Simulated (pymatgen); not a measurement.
# MgMn₂O₄ in two crystal structures

MgMn₂O₄ is shown here in two structures: orthorhombic Pmm2 with a = 3.007 Å, b = 4.084 Å and c = 6.342 Å, and monoclinic P2/m with a = 5.323 Å, b = 2.877 Å, c = 5.616 Å and β = 93.7°; both cells were computed by DFT. Both patterns are computed, not measured: kinematic X-ray intensities for Co Kα radiation (1.7903 Å) from 10° to 80°, with the atoms at rest and neutral spherical atoms. Only the 25 strongest lines are included.

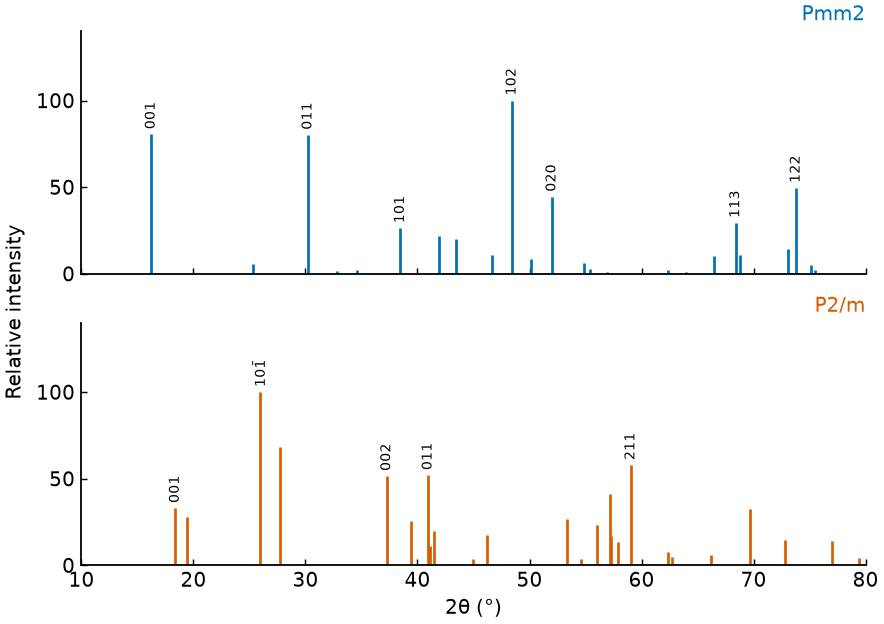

A line at 48.44° (100 %) points to Pmm2: P2/m has none within 0.6° of it. A line at 25.96° (100 %) points to P2/m: Pmm2 has none within 0.6° of it. The Pmm2 form takes 11.1 Å³ an atom, the P2/m form 12.3 Å³. The simulation doesn't tell which of the two is stable.

Wall times of the underlying runs (pymatgen, X-ray powder pattern, MgMn2O4): 2 runs, 1.5 s each, on 1 thread of Arm Neoverse V1, shared host.
